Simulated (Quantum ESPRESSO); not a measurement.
# IrO2: valence-band photoemission, part 16 of 22

Aim: the valence spectrum of IrO2 from He I to hard X-rays, and which orbitals make each feature.

From the literature, measured:
- Band energy, d-band center of the valence band photoemission spectrum relative to the Fermi level: -2.78 eV (valence band photoemission, background-corrected; rutile Ir oxide reference; Centroid computed from the measured valence band spectrum; occupied states only, includes O 2p contribution, depends on background and integration range). “Sub-10-nm-sized Au@AuxIr1−x metal-core/alloy-shell nanoparticles as highly durable catalysts for acidic water splitting”, 2024, pmc:10914371.
- Spin–orbit splitting, Ir 4f core level splitting (4f5/2 - 4f7/2), approximate: 3 eV (XPS, monochromatic Al K-alpha; sintered polycrystalline pellet, fractured in vacuum; core-level 4f splitting from peak positions, not a valence band splitting). “Anomalies in the electronic structure of a 5d transition metal oxide, IrO2”, 2021, arxiv:2109.12330.

Quantum ESPRESSO 7.5; DFT, PBE, plane waves, ultrasoft GBRV pseudopotentials, scalar-relativistic (the session's first sound run).

So far. Step 11 (With a Hubbard U: bands): Of the bands kept, 4 cross the Fermi level on this path, both spins counted. Step 12 (With LDA: self-consistent run): The run ends at a pressure of -10.34 GPa, with forces up to 0.18 eV/Å.

### Step 15. With LDA: bands (continued)

Level of this step: DFT, LDA, plane waves, ultrasoft GBRV pseudopotentials, scalar-relativistic (Quantum ESPRESSO).

Electronic bands along the path, in eV, zero at the Fermi level; # counts the bands kept:

```
    point  up #15  up #16  up #17  up #18  down #15  down #16  down #17  down #18
        Γ   -2.34   -2.26   -2.20    0.80     -2.34     -2.26     -2.20      0.80
        X   -1.24   -1.24   -0.27   -0.27     -1.24     -1.24     -0.27     -0.27
        M   -2.36   -2.36    0.25    0.25     -2.36     -2.36      0.25      0.25
        Γ   -2.34   -2.26   -2.20    0.80     -2.34     -2.26     -2.20      0.80
        Z   -0.66   -0.66    0.29    0.29     -0.66     -0.66      0.29      0.29
        R   -1.71   -1.71    0.57    0.57     -1.71     -1.71      0.57      0.57
        A   -1.20   -1.20   -0.47   -0.47     -1.20     -1.20     -0.47     -0.47
        Z   -0.66   -0.66    0.29    0.29     -0.66     -0.66      0.29      0.29
jump to X   -1.24   -1.24   -0.27   -0.27     -1.24     -1.24     -0.27     -0.27
        R   -1.71   -1.71    0.57    0.57     -1.71     -1.71      0.57      0.57
jump to M   -2.36   -2.36    0.25    0.25     -2.36     -2.36      0.25      0.25
        A   -1.20   -1.20   -0.47   -0.47     -1.20     -1.20     -0.47     -0.47
```

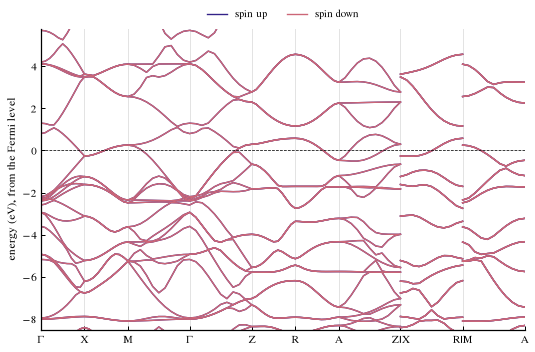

Electronic bands along the path; the two colours are the two spins.

Of the bands kept, 4 cross the Fermi level on this path, both spins counted.

### Step 16. Another Hubbard U: self-consistent run

This step: DFT, PBE+U, plane waves, ultrasoft GBRV pseudopotentials, scalar-relativistic (Quantum ESPRESSO 7.5).

U isn't known exactly, so another value shows how far the peaks follow it.

Contents of scf.in:

```
&control
  calculation = 'scf'
  prefix = 'pes'
  outdir = './tmp'
  pseudo_dir = './pp'
  tprnfor = .true.
  tstress = .true.
/
&system
  ibrav = 0
  nat = 6
  ntyp = 3
  ecutwfc = 40.0
  ecutrho = 200.0
  occupations = 'smearing'
  nbnd = 44
  smearing = 'fd'
  degauss = 0.00147
  nspin = 2
  starting_magnetization(1) = 0.04
  starting_magnetization(2) = -0.04
/
&electrons
  conv_thr = 3.6e-08
  mixing_beta = 0.3
  electron_maxstep = 120
/
ATOMIC_SPECIES
Ir 192.2170 ir_pbe_v1.2.uspp.F.UPF
Ir1 192.2170 ir_pbe_v1.2.uspp.F.UPF
O 15.9990 o_pbe_v1.2.uspp.F.UPF
CELL_PARAMETERS angstrom
 4.505100000 0.000000000 0.000000000
 0.000000000 4.505100000 0.000000000
 0.000000000 0.000000000 3.158600000
ATOMIC_POSITIONS crystal
Ir 0.500000000 0.500000000 0.500000000
Ir1 0.000000000 0.000000000 0.000000000
O 0.807700000 0.192300000 0.500000000
O 0.692300000 0.692300000 0.000000000
O 0.192300000 0.807700000 0.500000000
O 0.307700000 0.307700000 0.000000000
K_POINTS automatic
6 6 8 0 0 0
HUBBARD (ortho-atomic)
U Ir-5d 0.8
U Ir1-5d 0.8
```

The run is started by

```
> OMP_NUM_THREADS=1 mpirun -n 4 pw.x -nk 4 -in scf.in > scf.out
```

The log of the run:

```text
[banner, memory and clock lines left out]
Program PWSCF v.7.5 starts

          URL

     Message from routine setup:
     using ibrav=0 with symmetry is DISCOURAGED, use correct ibrav instead

     G-vector sticks info

     bravais-lattice index     =            0
     lattice parameter (alat)  =       8.5134  a.u.
     unit-cell volume          =     432.6135 (a.u.)^3
     number of atoms/cell      =            6
     number of atomic types    =            3
     number of electrons       =        54.00
     number of Kohn-Sham states=           44
     kinetic-energy cutoff     =      40.0000  Ry
     charge density cutoff     =     200.0000  Ry
     scf convergence threshold =      3.6E-08
     mixing beta               =       0.3000
     number of iterations used =            8  plain     mixing
     Exchange-correlation= SLA  PW   PBE  PBE
                           (   1   4   3   4   0   0   0)
     Hubbard projectors: ortho-atomic
     Hubbard parameters of DFT+U (Dudarev formulation) in eV:
     U(Ir-5d) =  0.8000
     U(Ir1-5d) =  0.8000

     Internal variables: lda_plus_u =T, lda_plus_u_kind = 0

     Internal variables: orbital_resolved =F, hub_pot_fix =F, apply_U = F

     celldm(1)=   8.513405  celldm(2)=   0.000000  celldm(3)=   0.000000
     celldm(4)=   0.000000  celldm(5)=   0.000000  celldm(6)=   0.000000

     crystal axes: (cart. coord. in units of alat)
               a(1) = (   1.000000   0.000000   0.000000 )
               a(2) = (   0.000000   1.000000   0.000000 )
               a(3) = (   0.000000   0.000000   0.701117 )

     reciprocal axes: (cart. coord. in units 2 pi/alat)
               b(1) = (  1.000000  0.000000  0.000000 )
               b(2) = (  0.000000  1.000000  0.000000 )
               b(3) = (  0.000000  0.000000  1.426296 )

     PseudoPot. # 1 for Ir read from file:
     ./pp/ir_pbe_v1.2.uspp.F.UPF
     Pseudo is Ultrasoft + core correction, Zval = 15.0
     Generated by new atomic code, or converted to UPF format
     Using radial grid of  983 points,  7 beta functions with:
                l(1) =   0
                l(2) =   0
                l(3) =   1
                l(4) =   1
                l(5) =   1
                l(6) =   2
                l(7) =   2
     Q(r) pseudized with  8 coefficients,  rinner =    1.400   1.400   1.400
                                                       1.400   1.400

     PseudoPot. # 2 for Ir read from file:
     ./pp/ir_pbe_v1.2.uspp.F.UPF
     Pseudo is Ultrasoft + core correction, Zval = 15.0
     Generated by new atomic code, or converted to UPF format
     Using radial grid of  983 points,  7 beta functions with:
                l(1) =   0
                l(2) =   0
                l(3) =   1
                l(4) =   1
                l(5) =   1
                l(6) =   2
                l(7) =   2
     Q(r) pseudized with  8 coefficients,  rinner =    1.400   1.400   1.400
                                                       1.400   1.400

     PseudoPot. # 3 for O  read from file:
     ./pp/o_pbe_v1.2.uspp.F.UPF
     Pseudo is Ultrasoft + core correction, Zval =  6.0
     Generated by new atomic code, or converted to UPF format
     Using radial grid of  737 points,  5 beta functions with:
                l(1) =   0
                l(2) =   0
                l(3) =   1
                l(4) =   1
                l(5) =   2
     Q(r) pseudized with  8 coefficients,  rinner =    0.900   0.900   0.900
                                                       0.900   0.900

     atomic species   valence    mass     pseudopotential
     Ir               15.00   192.21700     Ir( 1.00)
     Ir1              15.00   192.21700     Ir( 1.00)
     O                 6.00    15.99900     O ( 1.00)

     Starting magnetic structure
     atomic species   magnetization
     Ir              0.040
     Ir1            -0.040
     O               0.000

      8 Sym. Ops., with inversion, found

   Cartesian axes

     site n.     atom                  positions (alat units)
         1        Ir     tau(   1) = (   0.5000000   0.5000000   0.3505583  )
         2        Ir1    tau(   2) = (   0.0000000   0.0000000   0.0000000  )
         3        O      tau(   3) = (   0.8077000   0.1923000   0.3505583  )
         4        O      tau(   4) = (   0.6923000   0.6923000   0.0000000  )
         5        O      tau(   5) = (   0.1923000   0.8077000   0.3505583  )
         6        O      tau(   6) = (   0.3077000   0.3077000   0.0000000  )

     number of k points=    65  Fermi-Dirac smearing, width (Ry)=  0.0015
                       cart. coord. in units 2pi/alat
        k(    1) = (   0.0000000   0.0000000   0.0000000), wk =   0.0034722
        k(    2) = (   0.0000000   0.0000000   0.1782871), wk =   0.0069444
        k(    3) = (   0.0000000   0.0000000   0.3565741), wk =   0.0069444
        k(    4) = (   0.0000000   0.0000000   0.5348612), wk =   0.0069444
        k(    5) = (   0.0000000   0.0000000  -0.7131482), wk =   0.0034722
        k(    6) = (   0.0000000   0.1666667   0.0000000), wk =   0.0138889
        k(    7) = (   0.0000000   0.1666667   0.1782871), wk =   0.0277778
        k(    8) = (   0.0000000   0.1666667   0.3565741), wk =   0.0277778
        k(    9) = (   0.0000000   0.1666667   0.5348612), wk =   0.0277778
        k(   10) = (   0.0000000   0.1666667  -0.7131482), wk =   0.0138889
        k(   11) = (   0.0000000   0.3333333   0.0000000), wk =   0.0138889
        k(   12) = (   0.0000000   0.3333333   0.1782871), wk =   0.0277778
        k(   13) = (   0.0000000   0.3333333   0.3565741), wk =   0.0277778
        k(   14) = (   0.0000000   0.3333333   0.5348612), wk =   0.0277778
        k(   15) = (   0.0000000   0.3333333  -0.7131482), wk =   0.0138889
        k(   16) = (   0.0000000  -0.5000000   0.0000000), wk =   0.0069444
[...]
k(   58) = (  -0.1666667   0.3333333  -0.3565741), wk =   0.0277778
        k(   59) = (  -0.1666667   0.3333333  -0.5348612), wk =   0.0277778
        k(   60) = (  -0.1666667   0.3333333   0.7131482), wk =   0.0138889
        k(   61) = (  -0.3333333   0.3333333   0.0000000), wk =   0.0069444
        k(   62) = (  -0.3333333   0.3333333  -0.1782871), wk =   0.0138889
        k(   63) = (  -0.3333333   0.3333333  -0.3565741), wk =   0.0138889
        k(   64) = (  -0.3333333   0.3333333  -0.5348612), wk =   0.0138889
        k(   65) = (  -0.3333333   0.3333333   0.7131482), wk =   0.0069444

     Dense  grid:    20683 G-vectors     FFT dimensions: (  40,  40,  27)

[...]
iteration #  5     ecut=    40.00 Ry     beta= 0.30
     Davidson diagonalization with overlap
     ethr =  9.56E-06,  avg # of iterations =  2.8

     negative rho (up, down):  3.107E-01 3.103E-01

     total energy              =    -492.42592846 Ry
     estimated scf accuracy    <       0.00062554 Ry

     total magnetization       =    -0.00 Bohr mag/cell
     absolute magnetization    =     0.25 Bohr mag/cell

     iteration #  6     ecut=    40.00 Ry     beta= 0.30
     Davidson diagonalization with overlap
     ethr =  1.16E-06,  avg # of iterations =  2.3

     negative rho (up, down):  3.109E-01 3.105E-01

     total energy              =    -492.42623562 Ry
     estimated scf accuracy    <       0.00039207 Ry

     total magnetization       =     0.00 Bohr mag/cell
     absolute magnetization    =     0.20 Bohr mag/cell

     iteration #  7     ecut=    40.00 Ry     beta= 0.30
     Davidson diagonalization with overlap
     ethr =  7.26E-07,  avg # of iterations =  1.0

     negative rho (up, down):  3.112E-01 3.110E-01

     total energy              =    -492.42627718 Ry
     estimated scf accuracy    <       0.00021726 Ry

     total magnetization       =    -0.00 Bohr mag/cell
     absolute magnetization    =     0.17 Bohr mag/cell

     iteration #  8     ecut=    40.00 Ry     beta= 0.30
     Davidson diagonalization with overlap
     ethr =  4.02E-07,  avg # of iterations =  1.9

     negative rho (up, down):  3.111E-01 3.109E-01

     total energy              =    -492.42637761 Ry
     estimated scf accuracy    <       0.00005136 Ry

     total magnetization       =     0.00 Bohr mag/cell
     absolute magnetization    =     0.12 Bohr mag/cell

     iteration #  9     ecut=    40.00 Ry     beta= 0.30
     Davidson diagonalization with overlap
     ethr =  9.51E-08,  avg # of iterations =  1.4

     negative rho (up, down):  3.108E-01 3.107E-01

     total energy              =    -492.42638880 Ry
     estimated scf accuracy    <       0.00001598 Ry

     total magnetization       =    -0.00 Bohr mag/cell
     absolute magnetization    =     0.10 Bohr mag/cell

     iteration # 10     ecut=    40.00 Ry     beta= 0.30
     Davidson diagonalization with overlap
     ethr =  2.96E-08,  avg # of iterations =  2.0

     negative rho (up, down):  3.109E-01 3.109E-01

     total energy              =    -492.42643398 Ry
     estimated scf accuracy    <       0.00004309 Ry

     total magnetization       =     0.00 Bohr mag/cell
     absolute magnetization    =     0.04 Bohr mag/cell

     iteration # 11     ecut=    40.00 Ry     beta= 0.30
     Davidson diagonalization with overlap
     ethr =  2.96E-08,  avg # of iterations =  2.0

     negative rho (up, down):  3.109E-01 3.109E-01

     total energy              =    -492.42643611 Ry
     estimated scf accuracy    <       0.00000173 Ry

     total magnetization       =    -0.00 Bohr mag/cell
     absolute magnetization    =     0.03 Bohr mag/cell

     iteration # 12     ecut=    40.00 Ry     beta= 0.30
     Davidson diagonalization with overlap
     ethr =  3.21E-09,  avg # of iterations =  2.0

     negative rho (up, down):  3.109E-01 3.109E-01

     total energy              =    -492.42645184 Ry
     estimated scf accuracy    <       0.00000035 Ry

     total magnetization       =    -0.00 Bohr mag/cell
     absolute magnetization    =     0.00 Bohr mag/cell

     iteration # 13     ecut=    40.00 Ry     beta= 0.30
     Davidson diagonalization with overlap
     ethr =  6.40E-10,  avg # of iterations =  1.1

     negative rho (up, down):  3.109E-01 3.109E-01

     total energy              =    -492.42645209 Ry
     estimated scf accuracy    <       0.00000015 Ry

     total magnetization       =    -0.00 Bohr mag/cell
     absolute magnetization    =     0.00 Bohr mag/cell

     iteration # 14     ecut=    40.00 Ry     beta= 0.30
     Davidson diagonalization with overlap
     ethr =  2.83E-10,  avg # of iterations =  2.0

     negative rho (up, down):  3.109E-01 3.109E-01

     Magnetic moment per site  (integrated on atomic sphere of radius R)
     atom   1 (R=0.180)  charge=  9.5684  magn=  0.0006
     atom   2 (R=0.180)  charge=  9.5677  magn= -0.0006
     atom   3 (R=0.180)  charge=  5.4355  magn=  0.0001
     atom   4 (R=0.180)  charge=  5.4343  magn= -0.0001
     atom   5 (R=0.180)  charge=  5.4355  magn=  0.0001
     atom   6 (R=0.180)  charge=  5.4343  magn= -0.0001

     End of self-consistent calculation

     =================== HUBBARD OCCUPATIONS ===================
     ------------------------ ATOM    1 ------------------------
     Tr[ns(  1)] (up, down, total) =   3.57524  3.57439  7.14964
     Atomic magnetic moment for atom   1 =   0.00085
     SPIN  1
     eigenvalues:
[...]
eigenvectors (columns):
[...]
occupation matrix ns (before diag.):
[...]
SPIN  2
     eigenvalues:
[...]
eigenvectors (columns):
[...]
occupation matrix ns (before diag.):
[...]
------------------------ ATOM    2 ------------------------
     Tr[ns(  2)] (up, down, total) =   3.57438  3.57523  7.14961
     Atomic magnetic moment for atom   2 =  -0.00086
     SPIN  1
     eigenvalues:
[...]
eigenvectors (columns):
[...]
occupation matrix ns (before diag.):
[...]
SPIN  2
     eigenvalues:
[...]
eigenvectors (columns):
[...]
-0.707  0.000 -0.000  0.707  0.000
       0.000  0.000  1.000  0.000 -0.000
       0.000  0.812  0.000 -0.000  0.584
     occupation matrix ns (before diag.):
       0.796 -0.000 -0.000 -0.000  0.244
      -0.000  0.661  0.226  0.000  0.000
      -0.000  0.226  0.661  0.000  0.000
      -0.000  0.000  0.000  0.824 -0.000
       0.244  0.000  0.000 -0.000  0.632

     Number of occupied Hubbard levels =   14.2992

     Number of k-points >= 100: set verbosity='high' to print the bands.

     the Fermi energy is    13.8624 ev

!    total energy              =    -492.42645228 Ry
     estimated scf accuracy    <       0.00000001 Ry
     smearing contrib. (-TS)   =      -0.00028755 Ry
     internal energy E=F+TS    =    -492.42616473 Ry

     The total energy is F=E-TS. E is the sum of the following terms:
     one-electron contribution =     -98.76941854 Ry
     hartree contribution      =      87.18512678 Ry
     xc contribution           =    -129.78791199 Ry
     ewald contribution        =    -351.14409023 Ry
     Hubbard energy            =       0.09012925 Ry

     total magnetization       =    -0.00 Bohr mag/cell
     absolute magnetization    =     0.00 Bohr mag/cell

     convergence has been achieved in  14 iterations

     negative rho (up, down):  3.109E-01 3.109E-01

     Forces acting on atoms (cartesian axes, Ry/au):

     atom    1 type  1   force =     0.00000000    0.00000000    0.00000000
     atom    2 type  2   force =     0.00000000    0.00000000    0.00000000
     atom    3 type  3   force =     0.00210728   -0.00210728    0.00000000
     atom    4 type  3   force =    -0.00210253   -0.00210253    0.00000000
     atom    5 type  3   force =    -0.00210728    0.00210728    0.00000000
     atom    6 type  3   force =     0.00210253    0.00210253    0.00000000

     Total force =     0.005954     Total SCF correction =     0.000104

     Computing stress (Cartesian axis) and pressure

     negative rho (up, down):  3.109E-01 3.109E-01
          total   stress  (Ry/bohr**3)                   (kbar)     P=       59.88
   0.00038437  -0.00000002   0.00000000           56.54       -0.00        0.00
  -0.00000002   0.00038437   0.00000000           -0.00       56.54        0.00
   0.00000000   0.00000000   0.00045236            0.00        0.00       66.54

     XML data file, charge density, pseudopotentials, collected wavefunctions

                                        0.00s GPU  (    1643 calls)

     Hubbard U routines
```

Run time: 67 s. Hardware: 4 MPI ranks of Arm Neoverse V2, shared host; 4.5 min of CPU time.

Numbers from this step:

| Quantity | Value |
| --- | --- |
| free energy | -6699.8032 eV |
| Fermi energy | 13.86 eV |
| pressure | 5.988 GPa |
| site moments | 6.00e-4, -6.00e-4, 1.00e-4, -1.00e-4, 1.00e-4, -1.00e-4 μB |

The run ends at a pressure of 5.99 GPa, with forces up to 0.077 eV/Å.

(Part 16 of 22 ends here.)

[Logs are printed without paths, hosts, clocks, repeated set-up lines and the standing remarks that a program may print on its own settings, such as how far it seeks lower states.]

[Hosts, paths, dates, database ids (printed as entryN), source tags and the programs' standing remarks are cut or masked in the printed files.]

[Maps of the electrostatic potential energy from the unnamed code leave out the sawtooth potential of an applied field or a dipole correction, so their vacuum need not be flat; work functions include it.]

[Peak lists hold at most the 14 tallest peaks of each spectrum; further lines can be left out.]
